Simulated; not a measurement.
# H_i (bond centre, by O) (−1) in a 24-atom cell of HfO2 (P2_1/c)

Aim: the structure, spin and electronic states of H_i (bond centre, by O) in HfO2 (P2_1/c) with charge −1. The model is a cell of 24 host atoms with 1 H put in.

Method: plane-wave PAW DFT, PBEsol; relaxation and single points of a defect supercell at fixed charge in a uniform background.

**1. The structure**

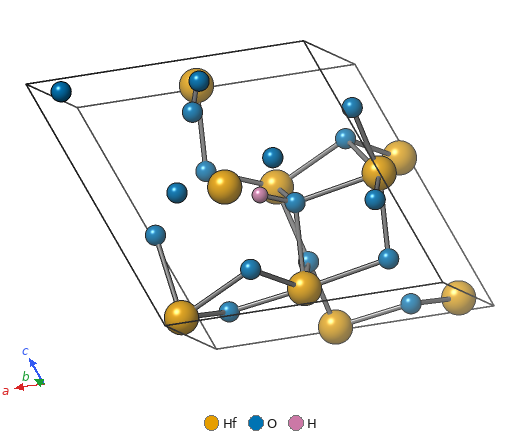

The cell as given, from a free direction (hafnium orange, oxygen blue, hydrogen pink). Bonds to atoms that aren't drawn are left out. Some periodic images of atoms are drawn too.

The cell holds 25 atoms: 8 Hf, 16 O and 1 H. Its edges and angles: a = 7.389 Å, b = 6.692 Å, c = 7.265 Å, α = 63.8°, β = 65.4°, γ = 61.9°. It derives from HfO2 (space group P2_1/c). Nearest the centre at fractional (0.959, 0.197, 0.440): H25 at 0.00 Å, O14 at 1.07 Å, Hf5 at 1.07 Å, O9 at 2.16 Å, O11 at 2.19 Å, O18 at 2.28 Å, Hf8 at 2.65 Å, O19 at 2.71 Å. The cell carries charge −1.

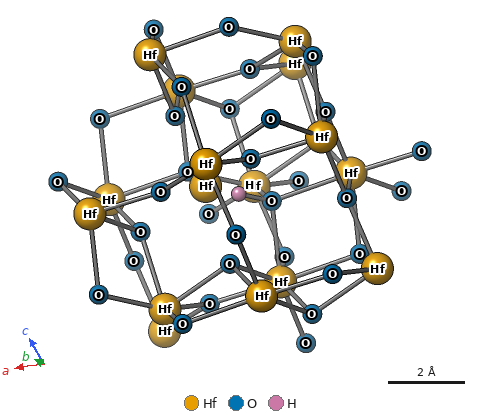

The atoms within 5 Å of the centre.

Known beforehand: the electronic dielectric constant, (5.04, 5.07, 4.75) along x, y and z, and the static one, principal values (14.94, 18.84, 20.97), from a response run on this crystal (DFPT, PBEsol) at that run's own cell.

The cell's shortest repeat is 6.7 Å.

**2. Relaxing the atoms, PBEsol**

Each atom starts 0.03 Å or so off its site in a random direction. Forces are taken at one point at (¼, ¼, ¼). The cell holds 1 electron more than the neutral one, with a uniform background that keeps it neutral on the whole.

The input, qm1.relax/input.yaml:

```yaml
crystal:
  lattice:
    - [-0.87817715, 5.17753054, 5.19733711]
    - [4.21788499, 0.0, 5.19568874]
    - [5.09606214, 5.17753054, -0.00164837]
  atoms:
    - { symbol: Hf, position: [0.44402726, 0.2641598, 0.01299482] }
    - { symbol: Hf, position: [0.94402726, 0.7641598, 0.51299482] }
    - { symbol: Hf, position: [0.01299482, 0.77881812, 0.94402726] }
    - { symbol: Hf, position: [0.51299482, 0.27881812, 0.44402726] }
    - { symbol: Hf, position: [0.05597274, 0.2358402, 0.48700518] }
    - { symbol: Hf, position: [0.55597274, 0.7358402, 0.98700518] }
    - { symbol: Hf, position: [0.48700518, 0.72118188, 0.55597274] }
    - { symbol: Hf, position: [0.98700518, 0.22118188, 0.05597274] }
    - { symbol: O, position: [0.13734335, 0.84267849, 0.60445325] }
    - { symbol: O, position: [0.63734335, 0.34267849, 0.10445325] }
    - { symbol: O, position: [0.10445325, 0.41552491, 0.13734335] }
    - { symbol: O, position: [0.60445325, 0.91552491, 0.63734335] }
    - { symbol: O, position: [0.36265665, 0.65732151, 0.89554675] }
    - { symbol: O, position: [0.86265665, 0.15732151, 0.39554675] }
    - { symbol: O, position: [0.39554675, 0.08447509, 0.36265665] }
    - { symbol: O, position: [0.89554675, 0.58447509, 0.86265665] }
    - { symbol: O, position: [0.30347664, 0.03730579, 0.03398928] }
    - { symbol: O, position: [0.80347664, 0.53730579, 0.53398928] }
    - { symbol: O, position: [0.03398928, 0.12522829, 0.80347664] }
    - { symbol: O, position: [0.53398928, 0.62522829, 0.30347664] }
    - { symbol: O, position: [0.19652336, 0.46269421, 0.46601072] }
    - { symbol: O, position: [0.69652336, 0.96269421, 0.96601072] }
    - { symbol: O, position: [0.46601072, 0.37477171, 0.69652336] }
    - { symbol: O, position: [0.96601072, 0.87477171, 0.19652336] }
  supercell: [1, 1, 1]
  defects:
    - { interstitial: { symbol: H, position: [0.959264, 0.197493, 0.44044] } }
total_charge: -1
basis:
  ecutwfc: 420
  xc_grid: 2
hamiltonian:
  xc: pbesol
  pseudopotentials: { kind: paw, paw: { folder: soft_1 }, xc_functional: pbe }
kpoints:
  mp_grid: { grid: [1, 1, 1], shift: [0.25, 0.25, 0.25] }
scf:
  occupations: { method: fixed }
  max_iter: 100
output:
  forces: true
  charged_corrections:
    epsilon: [[5.04, 0.0, 0.14], [0.0, 5.07, 0.0], [0.14, 0.0, 4.75]]
    static_epsilon: [[20.65, 0.0, 1.35], [0.0, 18.84, 0.0], [1.35, 0.0, 15.26]]
relax:
  f_tol: 0.03
  max_steps: 80
  random_displacement: { amplitude: 0.03, seed: 8300 }
checkpoint:
  write: "../qm1.relax.run"
  compress: false
  write_wavefunctions: true
  write_every: 100000
```

Started as:

```
$ dft run input.yaml --threads 4 --pin off --max-ram 15073MiB --backend cpu --events-out ev --progress --plain --runs-dir out
```

Numbers of over 12 decimals in the logs are rounded to 6 here.

The program printed:

```text
[... repeated set-up lines and file paths are left out, and long positions are rounded to six places ...]
Engine: dft, aarch64-unknown-linux-gnu
Pseudopotentials: kind: paw
Pseudopotential: Hf, paw, valence charge 26, recommended cutoff 420 eV (normal), soft_1/Hf.paw
Pseudopotential: O, paw, valence charge 6, recommended cutoff 420 eV (normal), soft_1/O.paw
Pseudopotential: H, paw, valence charge 1, recommended cutoff 420 eV (normal), soft_1/H.paw
Functional definition: PBEsol
  exchange = pbesol_x
  correlation = pbesol_c
Crystal: 25 atoms, lattice volume = 274.249 Å³
Basis set: ecut = 420 eV, 5373 PW (Γ), exchange–correlation on 100×90×100 points (8 copies of the dense FFT grid, shifted against one another)
Bands: 184, of which v1, the nominal top of the filled ones, is band 153 counted from 1 (152 counted from 0)
Symmetry: 1 space group operations
k-points: 1
Non-local potential: Hf, projectors of the file, l = 0: 3, l = 1: 2, l = 2: 2, l = 3: 3
Non-local potential: O, projectors of the file, l = 0: 2, l = 1: 2, l = 2: 1
Non-local potential: H, projectors of the file, l = 0: 2, l = 1: 1
PAW form: soft (Blöchl's): semilocal exchange-correlation on the pseudo side does not see the compensation charge
PAW frozen core: Hf, regenerated for the run's functional, and the local potential with it (the file was generated under x = pbe(κ = 0.804, μ = 0.219515), c = pbe(β = 0.066725))
PAW frozen core: O, regenerated for the run's functional, and the local potential with it (the file was generated under x = pbe(κ = 0.804, μ = 0.219515), c = pbe(β = 0.066725))
PAW one-centre angular grid: Hf, 590 points (default); XC on 64 Gauss nodes
PAW one-centre angular grid: O, 110 points (default); XC on 64 Gauss nodes
PAW one-centre angular grid: H, 110 points (default); XC on 64 Gauss nodes
Initial density: superposition of atomic densities (chi_scale 0.1, normalization cell, long waves kept (reshape's long-wave potential 0.02 eV rms))
Initial wavefunctions: pseudopotential atomic-orbital guess
Functional: x = pbesol(κ = 0.804, μ = 0.123457), c = pbesol(β = 0.046)
SCF iter   1: F=—  HF=-133797.965537 eV  |F-HF|=—  |Δ(HF+E_count)|=         —  Δρ=1.00e-1  dr2=2.60e1  ethr=3.10e-3  ⟨swp⟩=4.0  Hψ=638  notcnv=0  defer=28
preconditioner: auto → Resta (q_TF=auto, 2.779 Å⁻¹)  ε∞=5.1  [insulator: Δε(μ)=0.549 eV  Ē_g=18.783 eV  n_scr=100 (ndim 8)  ℏωp=38.2 eV  f_vac=0.006  ε∞_Penn≈5.1]
SCF iter   2: F=—  HF=-133793.118577 eV  |F-HF|=—  |Δ(HF+E_count)|=    4.85e0  Δρ=4.14e-2  dr2=4.37e0  ethr=3.10e-3  ⟨swp⟩=3.0  Hψ=358  notcnv=0  defer=27
SCF iter   3: F=—  HF=-133792.191519 eV  |F-HF|=—  |Δ(HF+E_count)|=   9.27e-1  Δρ=2.62e-2  dr2=2.07e0  ethr=1.43e-3  ⟨swp⟩=2.0  Hψ=311  notcnv=0  defer=29
SCF iter   4: F=—  HF=-133791.942007 eV  |F-HF|=—  |Δ(HF+E_count)|=   2.50e-1  Δρ=1.94e-2  dr2=1.88e0  ethr=6.77e-4  ⟨swp⟩=4.0  Hψ=311  notcnv=0  defer=29
SCF iter   5: F=—  HF=-133791.786785 eV  |F-HF|=—  |Δ(HF+E_count)|=   1.55e-1  Δρ=6.15e-3  dr2=1.17e-1  ethr=6.14e-4  ⟨swp⟩=2.0  Hψ=206  notcnv=0  defer=29
SCF iter   6: F=—  HF=-133791.787755 eV  |F-HF|=—  |Δ(HF+E_count)|=   9.69e-4  Δρ=3.27e-3  dr2=4.10e-2  ethr=3.84e-5  ⟨swp⟩=2.0  Hψ=281  notcnv=0  defer=29
SCF iter   7: F=—  HF=-133791.790859 eV  |F-HF|=—  |Δ(HF+E_count)|=   3.10e-3  Δρ=1.52e-3  dr2=8.15e-3  ethr=1.34e-5  ⟨swp⟩=2.0  Hψ=311  notcnv=0  defer=29
SCF iter   8: F=—  HF=-133791.788930 eV  |F-HF|=—  |Δ(HF+E_count)|=   1.93e-3  Δρ=5.02e-4  dr2=8.78e-4  ethr=2.67e-6  ⟨swp⟩=2.0  Hψ=339  notcnv=0  defer=29
SCF iter   9: F=—  HF=-133791.789690 eV  |F-HF|=—  |Δ(HF+E_count)|=   7.60e-4  Δρ=3.97e-4  dr2=4.76e-4  ethr=2.87e-7  ⟨swp⟩=2.0  Hψ=312  notcnv=0  defer=29
SCF iter  10: F=—  HF=-133791.789630 eV  |F-HF|=—  |Δ(HF+E_count)|=   5.99e-5  Δρ=1.65e-4  dr2=7.65e-5  ethr=1.56e-7  ⟨swp⟩=2.0  Hψ=306  notcnv=0  defer=29
SCF iter  11: F=-133791.789617 eV  HF=-133791.789617 eV  |F-HF|=8.04e-7  |Δ(HF+E_count)|=   1.33e-5  Δρ=4.67e-5  dr2=6.90e-6  ethr=7.35e-9  ⟨swp⟩=6.0  Hψ=789  notcnv=0
SCF 1 converged in 11 iterations: F = -133791.789617 eV  dr2 = 6.90e-6
  greatest PAW one-centre occupation: 0.999 electrons in one spin orbital (limit 2), on the Hf atom at site 7 (counted from 0), in its partial waves of l = 3
relax step   1: F+E_penalty+E_count = -133791.78961743 eV  Δ(F+E_penalty+E_count) = +0.000e0 eV  max|allowed force component| = 3.056e1 eV/Å  Δτ_max = 0.0000 Å  (11 SCF iters, dr2 threshold 2.25e-5 eV, accepted)
[... the SCF cycles and remarks between the steps are left out from here to the last step ...]
relax step   2: F+E_penalty+E_count = -133799.91053153 eV  Δ(F+E_penalty+E_count) = -8.121e0 eV  max|allowed force component| = 1.043e1 eV/Å  Δτ_max = 0.1780 Å  (8 SCF iters, dr2 threshold 1.00e-4 eV, accepted)
relax step   3: F+E_penalty+E_count = -133802.62274209 eV  Δ(F+E_penalty+E_count) = -2.712e0 eV  max|allowed force component| = 3.511e0 eV/Å  Δτ_max = 0.1946 Å  (7 SCF iters, dr2 threshold 1.00e-4 eV, accepted)
relax step   4: F+E_penalty+E_count = -133803.37922467 eV  Δ(F+E_penalty+E_count) = -7.565e-1 eV  max|allowed force component| = 7.901e-1 eV/Å  Δτ_max = 0.1950 Å  (7 SCF iters, dr2 threshold 1.00e-4 eV, accepted)
relax step   5: F+E_penalty+E_count = -133803.60397468 eV  Δ(F+E_penalty+E_count) = -2.248e-1 eV  max|allowed force component| = 6.347e-1 eV/Å  Δτ_max = 0.2000 Å  (6 SCF iters, dr2 threshold 3.90e-5 eV, accepted)
relax step   6: F+E_penalty+E_count = -133803.73417129 eV  Δ(F+E_penalty+E_count) = -1.302e-1 eV  max|allowed force component| = 3.085e-1 eV/Å  Δτ_max = 0.1951 Å  (6 SCF iters, dr2 threshold 2.52e-5 eV, accepted)
relax step   7: F+E_penalty+E_count = -133803.77447378 eV  Δ(F+E_penalty+E_count) = -4.030e-2 eV  max|allowed force component| = 4.909e-1 eV/Å  Δτ_max = 0.1925 Å  (6 SCF iters, dr2 threshold 2.25e-5 eV, accepted)
relax step   8: F+E_penalty+E_count = -133803.86116808 eV  Δ(F+E_penalty+E_count) = -8.669e-2 eV  max|allowed force component| = 7.624e-1 eV/Å  Δτ_max = 0.1469 Å  (7 SCF iters, dr2 threshold 5.69e-5 eV, accepted)
relax step   9: F+E_penalty+E_count = -133804.09251248 eV  Δ(F+E_penalty+E_count) = -2.313e-1 eV  max|allowed force component| = 9.373e-1 eV/Å  Δτ_max = 0.1953 Å  (7 SCF iters, dr2 threshold 1.00e-4 eV, accepted)
relax step  10: F+E_penalty+E_count = -133804.42619295 eV  Δ(F+E_penalty+E_count) = -3.337e-1 eV  max|allowed force component| = 9.535e-1 eV/Å  Δτ_max = 0.1950 Å  (7 SCF iters, dr2 threshold 1.00e-4 eV, accepted)
relax step  11: F+E_penalty+E_count = -133804.77738444 eV  Δ(F+E_penalty+E_count) = -3.512e-1 eV  max|allowed force component| = 1.231e0 eV/Å  Δτ_max = 0.1949 Å  (6 SCF iters, dr2 threshold 1.00e-4 eV, accepted)
relax step  12: F+E_penalty+E_count = -133805.32971437 eV  Δ(F+E_penalty+E_count) = -5.523e-1 eV  max|allowed force component| = 1.353e0 eV/Å  Δτ_max = 0.1954 Å  (7 SCF iters, dr2 threshold 1.00e-4 eV, accepted)
relax step  13: F+E_penalty+E_count = -133805.85156341 eV  Δ(F+E_penalty+E_count) = -5.218e-1 eV  max|allowed force component| = 1.218e0 eV/Å  Δτ_max = 0.1980 Å  (7 SCF iters, dr2 threshold 1.00e-4 eV, accepted)
relax step  14: F+E_penalty+E_count = -133806.15993016 eV  Δ(F+E_penalty+E_count) = -3.084e-1 eV  max|allowed force component| = 1.706e0 eV/Å  Δτ_max = 0.1914 Å  (7 SCF iters, dr2 threshold 1.00e-4 eV, accepted)
relax step  15: F+E_penalty+E_count = -133806.65216555 eV  Δ(F+E_penalty+E_count) = -4.922e-1 eV  max|allowed force component| = 1.596e0 eV/Å  Δτ_max = 0.2000 Å  (7 SCF iters, dr2 threshold 1.00e-4 eV, accepted)
relax step  16: F+E_penalty+E_count = -133806.84479217 eV  Δ(F+E_penalty+E_count) = -1.926e-1 eV  max|allowed force component| = 9.727e-1 eV/Å  Δτ_max = 0.2000 Å  (7 SCF iters, dr2 threshold 1.00e-4 eV, accepted)
relax step  17: F+E_penalty+E_count = -133806.96124312 eV  Δ(F+E_penalty+E_count) = -1.165e-1 eV  max|allowed force component| = 2.701e-1 eV/Å  Δτ_max = 0.1948 Å  (6 SCF iters, dr2 threshold 1.00e-4 eV, accepted)
relax step  18: F+E_penalty+E_count = -133806.91963510 eV  Δ(F+E_penalty+E_count) = +4.161e-2 eV  max|allowed force component| = 4.280e-1 eV/Å  Δτ_max = 0.0839 Å  (7 SCF iters, dr2 threshold 5.62e-6 eV, rejected (line search))
relax step  19: F+E_penalty+E_count = -133806.98220237 eV  Δ(F+E_penalty+E_count) = -2.096e-2 eV  max|allowed force component| = 4.553e-2 eV/Å  Δτ_max = 0.0419 Å  (9 SCF iters, accepted)
SCF iter   1: F=—  HF=-133806.983466 eV  |F-HF|=—  |Δ(HF+E_count)|=         —  Δρ=9.11e-4  dr2=1.08e-3  ethr=4.41e-6  ⟨swp⟩=5.0  Hψ=400  notcnv=0  defer=29
SCF iter   2: F=—  HF=-133806.983265 eV  |F-HF|=—  |Δ(HF+E_count)|=   2.01e-4  Δρ=4.71e-4  dr2=2.59e-4  ethr=3.52e-7  ⟨swp⟩=2.0  Hψ=205  notcnv=0  defer=29
SCF iter   3: F=—  HF=-133806.983202 eV  |F-HF|=—  |Δ(HF+E_count)|=   6.30e-5  Δρ=1.19e-4  dr2=2.27e-5  ethr=8.46e-8  ⟨swp⟩=2.0  Hψ=306  notcnv=0  defer=28
SCF iter   4: F=—  HF=-133806.983192 eV  |F-HF|=—  |Δ(HF+E_count)|=   9.81e-6  Δρ=4.46e-5  dr2=4.15e-6  ethr=7.42e-9  ⟨swp⟩=2.0  Hψ=281  notcnv=0  defer=24
SCF iter   5: F=—  HF=-133806.983192 eV  |F-HF|=—  |Δ(HF+E_count)|=   6.03e-7  Δρ=1.41e-5  dr2=4.99e-7  ethr=1.36e-9  ⟨swp⟩=2.0  Hψ=273  notcnv=0  defer=24
SCF iter   6: F=-133806.983192 eV  HF=-133806.983192 eV  |F-HF|=6.25e-8  |Δ(HF+E_count)|=   3.07e-8  Δρ=5.36e-6  dr2=7.48e-8  ethr=3.27e-11  ⟨swp⟩=6.0  Hψ=777  notcnv=0
SCF 20 converged in 6 iterations: F = -133806.983192 eV  dr2 = 7.48e-8
relax step  20: F+E_penalty+E_count = -133806.98319154 eV  Δ(F+E_penalty+E_count) = -9.892e-4 eV  max|allowed force component| = 1.548e-2 eV/Å  Δτ_max = 0.0067 Å  (6 SCF iters, accepted)
NSCF: frozen V_eff on 1 k-points
the band table was solved once a step of the walk had ended and its energy, with any forces and stress, was formed, with the checks that follow a solve (835 applications of the Hamiltonian). They found nothing against the state; [...]
SCF converged after 6 iterations
Free energy (F): -133806.983192 eV
Harris-Foulkes:  -133806.983192 eV  (|F-HF|=6.25e-8)
Internal energy: -133806.983192 eV  (E = F + TS)
E sigma→0 (E₀):  -133806.983192 eV
Fermi energy:    14.078510 eV
--- Per-component energies (eV) ---
  E_band       = -271.546507
  E_kinetic    = 5980.637602
  E_local      = -58713.535954  (includes V_loc(G=0)·N_el)
  E_nonlocal   = 1414.200661
  E_hartree    = 27899.844878
  E_xc         = -3268.127780
  E_vxc        = -3515.668150  (∫ρ·V_xc dr)
  E_paw        = -63151.212303  (= ΣΔE_a)
  E_vpaw       = -1236.868323  (= ΣTr[D̂ρ^β])
  E_aug_tail   = 0.012012  (compensation charges beyond the density's cutoff)
  E_ewald      = -43979.375364
  E_core_change = 10.573056  (= ΣΔE_core)
  E_smearing   = -0.000000  (= −TS)
  E_closure    = -0.000000  (closes the sum)
  E_deformation_potential = -22.518073  (in the stress; not in F)
  Σ components = -133806.983192   (vs F -133806.983192, Δ=0.00e0)
--- Forces (eV/Å), atoms counted from 1 ---
  atom   1  Hf     0.01548109     0.00513702    -0.00834523
  atom   2  Hf    -0.00445404    -0.00811885    -0.00105289
  atom   3  Hf    -0.00907143     0.00466710    -0.00424576
  atom   4  Hf    -0.01172214    -0.00165820    -0.00927874
  atom   5  Hf    -0.00577100    -0.00390538     0.00841634
  atom   6  Hf    -0.00255880    -0.00254752     0.00625244
  atom   7  Hf     0.00533326    -0.00611681     0.00374794
  atom   8  Hf     0.01210610    -0.00119900     0.00853661
  atom   9  O      0.00289452     0.00147804     0.00593328
  atom  10  O      0.00052035     0.00305488     0.00424689
  atom  11  O     -0.00249297    -0.00631363     0.00469259
  atom  12  O      0.00298241     0.00003384     0.00115744
  atom  13  O     -0.00184770     0.00149874    -0.00683801
  atom  14  O     -0.00186189    -0.00624106    -0.00848151
  atom  15  O     -0.00407803    -0.00258770    -0.00082385
  atom  16  O      0.00564035     0.00412437    -0.00233509
  atom  17  O      0.00361936    -0.00032533    -0.00261494
  atom  18  O     -0.00120401    -0.00178790    -0.00739877
  atom  19  O      0.00413070     0.00477479    -0.00007677
  atom  20  O     -0.00173241     0.00101568     0.00164715
  atom  21  O     -0.00285129     0.00528367     0.00289034
  atom  22  O     -0.00097797     0.00193489     0.00051052
  atom  23  O      0.00104421     0.00494044     0.00683072
  atom  24  O     -0.00292547     0.00092642     0.00077696
  atom  25  H     -0.00010572     0.00193965    -0.00413730
  max |Σ_I F_I| component: 9.75e-5 eV/Å
--- Charged-cell corrections in eV (Makov–Payne, q = -1.000 e, ε = [[20.650, 0.000, 1.350], [0.000, 18.840, 0.000], [1.350, 0.000, 15.260]]) ---
  F (periodic)     = -133806.983192  (uncorrected; the corrections below are reported, never added to it)
  E_corr1          = +0.176242  (monopole, q²α_M/2ε̄L, of the cell on which ε is isotropic)
  F Makov-Payne    = -133806.806949  (F + E_corr1; no measured alignment; for a localised charge, not one spread in a band: unchecked)
  no potential alignment in this run, which stands beside a crystal: run the host's input off dft write-host-input, and read the two finished runs by dft place-levels (neither reads a slab, a wire or a sheet, whose cell leaves a vacuum)
--- Band table (eV) ---
  k-point 0: bands = ["-47.2936", "-47.2767", "-47.2335", "-47.2204", [... 176 left out ...] "21.3142", "21.4570", "21.6413", "21.8481"]
--- Relaxed structure (20 steps of the walk, 19 accepted, 0 SCFs on fresh bases) ---
  F+E_penalty+E_count = -133806.98319154 eV   max|allowed force component| = 1.548e-2 eV/Å
  atoms:
    - { symbol: Hf, position: [0.438859, 0.275988, 0.007504] }
    - { symbol: Hf, position: [0.951166, 0.774775, 0.493692] }
    - { symbol: Hf, position: [0.002604, 0.815033, 0.912451] }
    - { symbol: Hf, position: [0.511372, 0.283458, 0.435784] }
    - { symbol: Hf, position: [0.050577, 0.233281, 0.480663] }
    - { symbol: Hf, position: [0.556046, 0.740011, 0.983443] }
    - { symbol: Hf, position: [0.493536, 0.729351, 0.543842] }
    - { symbol: Hf, position: [0.995334, 0.234624, 0.036805] }
    - { symbol: O, position: [0.167444, 0.822321, 0.579129] }
    - { symbol: O, position: [0.639384, 0.350653, 0.090996] }
    - { symbol: O, position: [0.104974, 0.429770, 0.117686] }
    - { symbol: O, position: [0.611944, 0.923577, 0.625417] }
    - { symbol: O, position: [0.371021, 0.664939, 0.879405] }
    - { symbol: O, position: [0.873312, 0.162778, 0.364517] }
    - { symbol: O, position: [0.395620, 0.090981, 0.356349] }
    - { symbol: O, position: [0.892959, 0.600906, 0.846416] }
    - { symbol: O, position: [0.301189, 0.031465, 0.046301] }
    - { symbol: O, position: [0.806202, 0.533420, 0.536849] }
    - { symbol: O, position: [0.088941, 0.120624, 0.781824] }
    - { symbol: O, position: [0.555228, 0.612711, 0.297549] }
    - { symbol: O, position: [0.202044, 0.479851, 0.436607] }
    - { symbol: O, position: [0.679111, 0.956803, 1.000439] }
    - { symbol: O, position: [0.461995, 0.371053, 0.692743] }
    - { symbol: O, position: [0.959391, 0.888067, 0.177837] }
    - { symbol: H, position: [0.853785, 0.079996, 0.694172] }
```

Wall time 40 s (4 threads of Arm Neoverse V2, shared host); peak memory 0.71 GiB; 2.4 min of CPU time.

[end of part 1 of 2]

[Logs are printed without paths, hosts, clocks, repeated set-up lines and the standing remarks that a program may print on its own settings, such as how far it seeks lower states.]

[Hosts, paths, dates, database ids (printed as entryN), source tags and the programs' standing remarks are cut or masked in the printed files.]

[A defect's name tells the site on which it was built; relaxed atoms can leave that site.]

[For some hosts the program warned that the k-mesh of the response run may be too coarse for force constants and the static dielectric constant; such warnings are not shown here.]
